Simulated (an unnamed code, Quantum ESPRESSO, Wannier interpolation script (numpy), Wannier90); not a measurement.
# FeNi in the unnamed code and in Quantum ESPRESSO with Wannier90, part 2 of 2

Aim: run one cell of FeNi through two programs and see how far the Hall conductivities agree.

unnamed code, and Quantum ESPRESSO with Wannier90; PBE, plane waves, spinors with spin–orbit coupling; Wannier interpolation.

So far. Step 4 (Sums over the zone): On the meshes from coarse to fine the spin Hall component z:xy at 300 K reads 122, 115 and 116 (hbar/e) S/cm. The last step changes it by under 1 %, so at the Fermi energy the sum has settled for this model. Step 5 (The state with spin–orbit coupling, Quantum ESPRESSO): The run ends ferromagnetic, in the typed pattern.

### 8. Subspace and localisation

Level of this step: PBE plane-wave DFT on spinors with spin-orbit coupling, PseudoDojo norm-conserving fully relativistic potentials; Wannier functions (Wannier90).

Wannier90 first disentangles the subspace, then fixes the gauge.

File w.win:

```
num_wann = 36
num_bands = 74
exclude_bands = 1-16
dis_win_max = 69.99
dis_froz_max = 21.01
dis_num_iter = 200
dis_conv_tol = 1e-7
dis_mix_ratio = 0.8
num_iter = 200
conv_tol = 1e-6
conv_window = 4
num_print_cycles = 50
guiding_centres = true
spinors = true
spn_formatted = true
write_u_matrices = true
begin projections
f=0.000000,0.000000,0.000000:s;p;d
f=0.500000,0.500000,0.500000:s;p;d
end projections
begin unit_cell_cart
ang
 2.53300000 0.00000000 0.00000000
 0.00000000 2.53300000 0.00000000
 0.00000000 0.00000000 3.58200000
end unit_cell_cart
begin atoms_frac
Fe 0.00000000 0.00000000 0.00000000
Ni 0.50000000 0.50000000 0.50000000
end atoms_frac
mp_grid = 5 5 4
begin kpoints
 0.0000000000 0.0000000000 0.0000000000
 0.0000000000 0.0000000000 0.2500000000
 0.0000000000 0.0000000000 0.5000000000
 ... (the rest of the uniform mesh)
end kpoints
```

The run is started by

```
$ OMP_NUM_THREADS=1 mpirun -n 4 wannier90.x w > wannier90.out
```

Log:

```text
[excerpt: banners, tables of k-points and intermediate centres left out]
                                    SYSTEM
                                    ------
                              Lattice Vectors (Ang)
                    a_1     2.533000   0.000000   0.000000
                    a_2     0.000000   2.533000   0.000000
                    a_3     0.000000   0.000000   3.582000
                   Unit Cell Volume:      22.98243  (Ang^3)
                        Reciprocal-Space Vectors (Ang^-1)
                    b_1     2.480531   0.000000   0.000000
[...]
 All done: wannier90 exiting
```

Read from the output:

* gauge-invariant spread: 18.64 Å²
* diagonal spread: 0.006122 Å²
* off-diagonal spread: 5.497 Å²
* total spread: 24.14 Å²

Interpolated by postw90 (geninterp) along a path through the zone, the model misses the run's bands near the Fermi energy by 19 meV r.m.s. (174 meV at most).

### 9. Berry-phase sums

The same sums are made on Wannier90's model.

A script takes Wannier90's subspace and gauge as they are, with no iterations of its own, and reads the exact spin matrices. Pairs of states closer than 0.02 eV are damped in the spin and orbital sums (the key broadening serves the optics alone). Meshes are rounded to multiples of the Wannier mesh, and the results are averaged over the point group, which imposes its zeros and equalities. Vectors are given as (σ_yz, σ_zx, σ_xy). The axis is that of the majority spin, which the programs print as a positive magnetization (up less down electrons); the magnetic moment of electrons points against their spin, so papers that count along it give the other sign.

File berry.in:

```
seed = w
model = wannier90
reduce_mesh = true
fermi_energy = 18.00524
temperature = 300
threads = 4
electrons = 18
moments = 0.000 0.000 2.785  0.000 0.000 0.711
meshes = 30 30 24  65 65 52  95 95 76
outer_window = 9.05 69.99
frozen_window = 9.05 21.01
broadening = 0.05
plane = -0.5 -0.0 -0.5  1 0 0  0 0 1
plane_points = 61
node_window = 0.2
node_mesh = 14
```

The run is started by

```
$ python berry.py berry.in
```

Log:

```text
Wannier interpolation of Berry-phase quantities

 bands 74, functions 36, k-points 100 (5 5 4), neighbours 6
 states in the outer window: 64 to 73; frozen: 20 to 24
 subspace: Omega_I = 18.6380 A^2 [...]; least singular value of the projections 2.64e-01; [...]; share on the trial orbitals 0.9797
 total spread 24.1410 A^2
   n      centre (A)                     spread (A^2)
   1   -0.3545   -0.4506    0.0295     0.7856
   2   -0.4146    0.4470    0.0374     0.8017
   3    0.4009    0.3698   -0.0387     0.7690
   4   -0.1054   -0.1805   -0.5636     0.7864
   5   -0.3894    0.4155    0.1902     0.8418
   6   -0.0519   -0.5535    0.1086     0.7924
[...]
sums are averaged over 16 operations of the point group (8 with time reversal)
 Fermi level of the model for 18 electrons at 300 K: 18.0636 eV (+58 meV from the typed one)
 model ready after 10 s

 anomalous Hall conductivity at the Fermi level (S/cm)
   mesh            T = 0: yz          zx          xy    |  T: yz          zx          xy       seconds   points summed
   30   30   24          0.0         0.0        -0.6  |         0.0         0.0      -118.1      13.6     21600
   65   65   52          0.0         0.0      -161.7  |         0.0         0.0      -147.5      12.7     19600
   95   95   76          0.0         0.0      -175.9  |         0.0         0.0      -170.5      33.9     55000
 mesh 30 30 24: spin Hall z:xy x:yz y:zx     126.8     234.0     197.2; orbital    1254.8    1800.3    1534.2; Nernst   0.000   0.000  -0.650
 mesh 65 65 52: spin Hall z:xy x:yz y:zx     108.7     283.1     177.9; orbital    1240.7    1834.4    1525.4; Nernst   0.000   0.000   0.009
 mesh 95 95 76: spin Hall z:xy x:yz y:zx     109.2     260.7     181.3; orbital    1241.8    1821.7    1525.8; Nernst   0.000   0.000  -0.132
 largest part removed by the averaging on the shifted mesh 30 30 24 (noise of model and mesh): ahc 12, shc 70, ohc 55

 at the Fermi level, T = 300 K: states below 18.000, density of states 1.337 /eV a cell
 anomalous Nernst conductivity yz zx xy (A/(m K)):     0.000     0.000    -0.132
 plasma energies xx yy zz (eV):    6.532    6.532    6.180
 spin moment of the model (muB):    0.000    0.000    3.364
 orbital moment about the atoms (muB):   0.0000   0.0000   0.1083
 spin Hall conductivity ((hbar/e) S/cm); rows current, columns field
   x         0.0        0.0        0.0
             0.0        0.0      260.7
             0.0     -181.3        0.0
   y         0.0        0.0     -260.7
             0.0        0.0        0.0
           181.3        0.0        0.0
   z         0.0      109.2        0.0
          -109.2        0.0        0.0
             0.0        0.0        0.0
 orbital (atom-centred) Hall conductivity ((hbar/e) S/cm); rows current, columns field
   x         0.0        0.0        0.0
             0.0        0.0     1821.7
             0.0    -1525.8        0.0
   y         0.0        0.0    -1821.7
             0.0        0.0        0.0
          1525.8        0.0        0.0
   z         0.0     1241.8        0.0
         -1241.8        0.0        0.0
             0.0        0.0        0.0
[...]
curvature map on 61 x 61 points: largest |Omega| x y z (A^2)        4.3      514.3      239.2

 touching points of neighbouring bands within 0.2 eV: 7 found (5 s; the search isn't exhaustive)
    k (fractional)              lower band  E-EF (eV)  Chern number
  -0.4931  -0.4940   0.2317       15      -0.164 line or unresolved
   0.1371  -0.4339  -0.0012       17      -0.070 line or unresolved
   0.4501  -0.1668   0.0007       17       0.158 line or unresolved
   0.2058   0.2054  -0.1523       18      -0.111 line or unresolved
   0.2311   0.2303   0.1006       18       0.053 line or unresolved
   0.2115  -0.2108  -0.1414       18      -0.069 line or unresolved
   0.1956  -0.1972   0.1716       18      -0.163 line or unresolved

 done after 79 s
```

The job ended after 80 s (4 threads; peak memory 0.46 GiB).

Counting electrons on the dense mesh moves the Fermi energy by +58 meV from the typed one; the mesh and smearing of the self-consistent run and the miss of the model all enter. All sums of the script use the moved value.

The model follows the run's bands within 1.5 eV of the Fermi energy to 19 meV r.m.s. and 174 meV at worst, inside the 50 and 400 meV that were set as limits.

On the meshes from coarse to fine the Hall conductivity along the spin axis at 300 K reads -118, -147 and -171 S/cm. The last step changes it by about 14 %, so the sum is not converged.

On the meshes from coarse to fine the spin Hall component z:xy at 300 K reads 127, 109 and 109 (hbar/e) S/cm. The last step changes it by under 1 %.

### 10. The two chains compared

Potentials: norm-conserving in the unnamed code, norm-conserving in Quantum ESPRESSO (the same PseudoDojo files). Cutoffs 1070 and 1129.3 eV, self-consistent meshes 8×8×6 and 8×8×6, smearing 0.05 and 0.05 eV.

```csv
quantity,unnamed code,Quantum ESPRESSO
Hall conductivity along the spin axis (S/cm),-147,-171
spin Hall conductivity ((hbar/e) S/cm),116,109
"miss along the path near the Fermi energy, r.m.s. (eV)",0.01426,0.0188
```

The runs together. Anomalous Hall conductivity against shift of the Fermi energy, zero at the neutral filling:

```csv
shift of the Fermi energy (eV),unnamed code (S/cm),Quantum ESPRESSO (S/cm)
-1.4,632,636
-1.2,-381,-360
-1.0,-3051,-3007
-0.8,-1702,-1694
-0.6,-747,-771
-0.4,-653,-796
-0.2,-274,-260
0.0,-147,-170
0.2,-78.8,-92.5
0.4,42.4,1.2
0.6,360,417
0.8,426,445
1.0,-170,-99.8
1.2,483,500
1.4,-324,-258
```

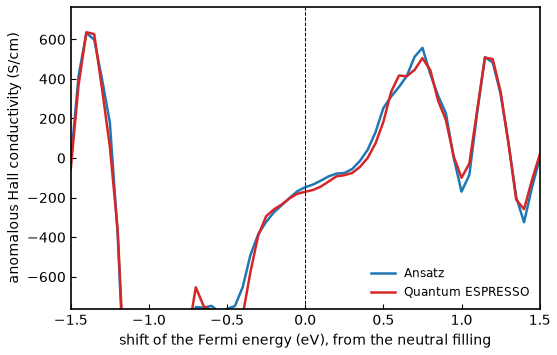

Anomalous Hall conductivity against shift of the Fermi energy.

### 11. Results

* Hall conductivity along the spin axis, the unnamed code: -147 S/cm
* Hall conductivity along the spin axis, Quantum ESPRESSO: -171 S/cm
* spin Hall conductivity, the unnamed code: 116 (hbar/e) S/cm
* spin Hall conductivity, Quantum ESPRESSO: 109 (hbar/e) S/cm

What this shows: The Hall conductivities, -147 and -171, differ by 14 % of the larger, about the size of the last mesh step (23). The spin Hall conductivities, 116 and 109, differ by 6.0 % of the larger. In doubt for the unnamed code: the spin Hall value (on the coarsest mesh the averaging over the point group removed a part that isn't small against it). A shift of the Fermi energy by ±0.1 eV moves the largest component of the unnamed-code model between -202 and -114 S/cm, so doping, disorder or another functional can change it much. Leaving out the off-diagonal position elements (the tight-binding limit) moves the Hall vector by 4.0 %. The Nernst value follows the slope of the Hall curve: the Mott formula on that slope gives -0.25 A/(m K) against -0.23 from the full integral. In doubt for Quantum ESPRESSO: the Hall value (not converged in the mesh) and the spin Hall value (on the coarsest mesh the averaging over the point group removed a part that isn't small against it). Over the scan the two curves (xy) lie furthest apart at a shift of -0.40 eV (-653 against -796), which is 4.6 % of the larger curve's peak. Both models are summed by one script on like meshes, so this tests the states and the Wannier functions, not the sum. The spin operators differ too: projected for the unnamed code, exact for Quantum ESPRESSO. postw90, at 0 K, on coarse meshes and at the typed Fermi energy (-58 meV from the one used above), gives a Hall vector of (-10, -16, -146) S/cm on 25×25×20 and a spin Hall component z:xy of 69.5 on 25×25×20; sums at 0 K on such meshes scatter, so these are rough checks. The self-consistent runs give net moments of 3.40 and 3.40 μB a cell. In the results only the spin Hall component with the spin along the moments is given; where spin–orbit splittings are small, it also hangs on the damping of close pairs (0.02 eV here). Only the intrinsic part is computed; wherever there are carriers, scattering adds side-jump and skew parts of either sign. The typed magnetic state was kept; it was not shown to be the lowest, and a real sample may order otherwise.

[Logs and program files are shortened in this print: banners, set-up blocks, solver, clock and traceback lines can be left out without a mark of their own.]

[Logs are printed without paths, hosts, clocks, repeated set-up lines and the standing remarks that a program may print on its own settings, such as how far it seeks lower states.]

[Hosts, paths, dates, database ids (printed as entryN), source tags and the programs' standing remarks are cut or masked in the printed files.]

[Where a cell is said to come from a database of computed structures, the database is the Materials Project.]

[Lattice constants of own cells that a recipe calls measured were typed without a cited source.]

[This study's Quantum ESPRESSO runs used version 7.5.]
